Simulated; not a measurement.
# Neighbours in EuTiO₃, shell by shell

EuTiO₃, cubic, space group Pm3̄m (No. 221); a = 3.839 Å. This is the relaxed structure, by LDA.

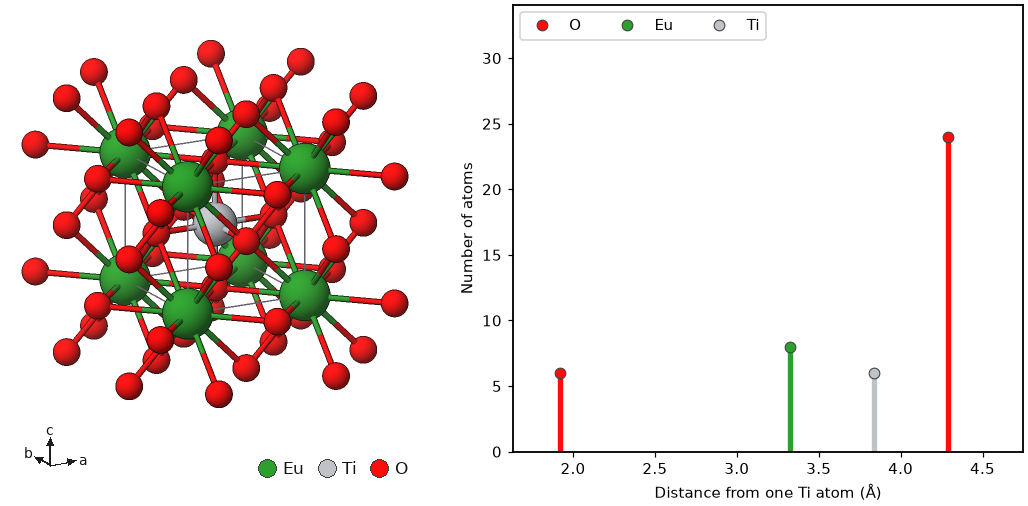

Counting outward from one Ti, the atoms come in shells: 6 O at 1.92 Å, 8 Eu at 3.32 Å, 6 Ti at 3.84 Å and 24 O at 4.29 Å. These are the distances at which a pair distribution function of the crystal peaks. The nearest other Ti atoms lie 3.84 Å away, 2.00 times as far as the first shell.

| distance (Å) | element | atoms |
| --- | --- | --- |
| 1.919 | O | 6 |
| 3.325 | Eu | 8 |
| 3.839 | Ti | 6 |
| 4.292 | O | 24 |

Measured cost: 14 s on 8 threads of Arm Neoverse V2, shared host (cell relaxation, LDA, spin-polarised, EuTiO3, 10 atoms, k-mesh 6×6×6, cutoff 420 eV).
